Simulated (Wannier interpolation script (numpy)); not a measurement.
# How IrPt turns charge current into spin current

IrPt in the trigonal space group R3̄m; a = 2.785 Å and c = 13.499 Å. The sum runs over 54 × 54 × 54 k-points of a Wannier model, built from a PBE run with spin–orbit coupling in the unnamed code on 6 × 6 × 6 points, with Fermi occupations at 300 K. The component σ^z_xy gives the flow along x of spin along z when the field points along y; the unit is (ħ/e) S/cm, and numbers given in ħ/2e are twice as large. Here x lies along a and z along c.

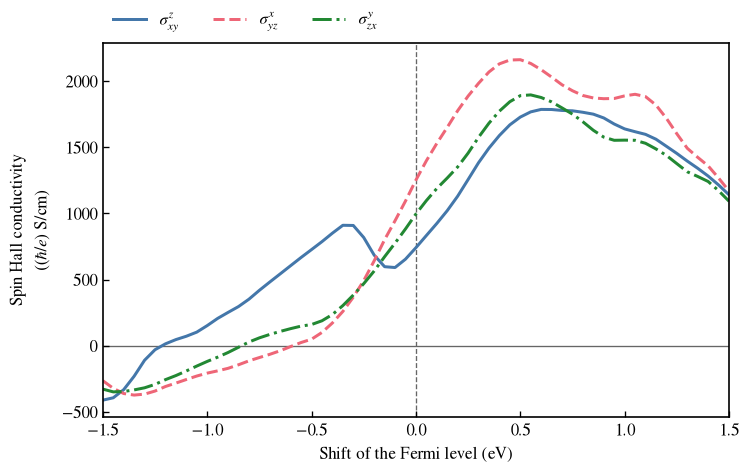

The component σ^z_xy of the neutral crystal, at zero shift, is 741 (ħ/e) S/cm. It is sensitive to the filling: within 0.1 eV to either side it ranges from 591 to 924 (ħ/e) S/cm. σ^z_xy changes sign at about −1.20 eV. σ^z_xy lies farthest from zero at +0.60 eV, with 1790 (ħ/e) S/cm. Quantum ESPRESSO, with its own potentials, gives 743 (ħ/e) S/cm for the same cell (σ^z_xy). The other components shown are σ^x_yz = 1250 and σ^y_zx = 996 (ħ/e) S/cm at the Fermi level, so the response depends on how spin and current lie to the crystal axes. Shifting the Fermi level leaves the bands as they are, which real doping does only roughly. This is the intrinsic part alone; skew scattering and side jump are left out. Whether IrPt takes this structure at room conditions isn't tested here.

Values given without a source come from calculations.

Cost of the run (Wannier interpolation script, sums over meshes up to 54×54×54, PBE, spin-orbit, IrPt, 2 atoms, k-mesh 6×6×6, cutoff 910 eV): 3.1 min of wall time on 2 threads of Arm Neoverse N1, shared host. The earlier runs whose files it reads are not counted.
